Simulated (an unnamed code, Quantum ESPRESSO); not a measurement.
# Phonons of W computed with Quantum ESPRESSO and the unnamed code

W in the cubic space group Im3̄m. All runs use LDA. The cells differ a little: a = 3.131 Å (Quantum ESPRESSO) and a = 3.135 Å (unnamed code).

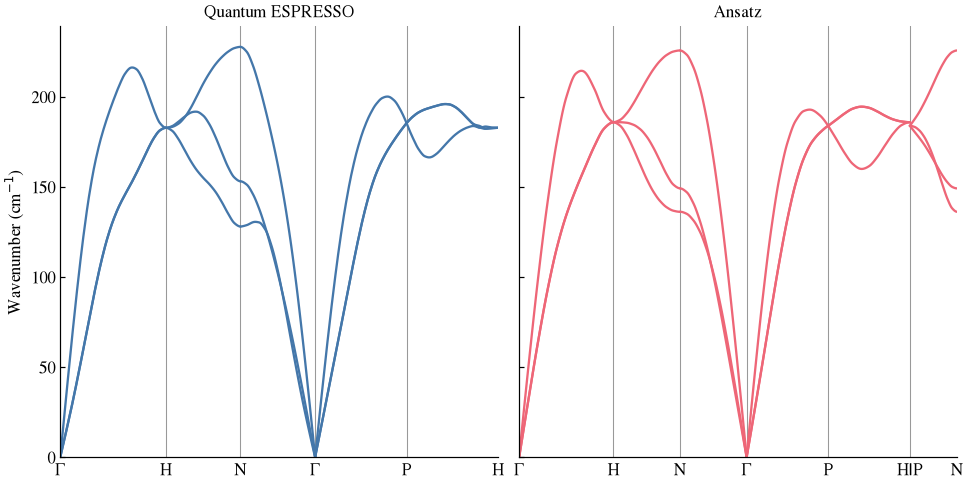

| branch at N | Quantum ESPRESSO (cm⁻¹) | unnamed code (cm⁻¹) |
| --- | --- | --- |
| 1 | 128 | 136 |
| 2 | 153 | 149 |
| 3 | 228 | 226 |

At the labelled points that lie on all the meshes, no frequency differs by more than 8.2 cm⁻¹, or 3.6 % of the highest one. Besides the program, at least the pseudopotentials, the smearing, the cutoffs, the k-point meshes and the mesh or supercell behind the force constants differ between the runs. At points that aren't on all the meshes interpolation adds differences of its own.

Wall times in the study that this comes from, which may hold more runs than are used here (LDA, W, 1 atom), on shared hosts:

| program | run | k-mesh | cutoff | q-mesh | hardware | wall time |
| --- | --- | --- | --- | --- | --- | --- |
| unnamed code | DFPT phonons | 24×24×24 | 420 eV | 4×4×4 | 4 threads of Arm Neoverse V2 | 3.8 min |

Each time is that of one step. Some steps read the files of earlier runs, which need not all be listed here.

[This study's Quantum ESPRESSO runs used version 7.5.]
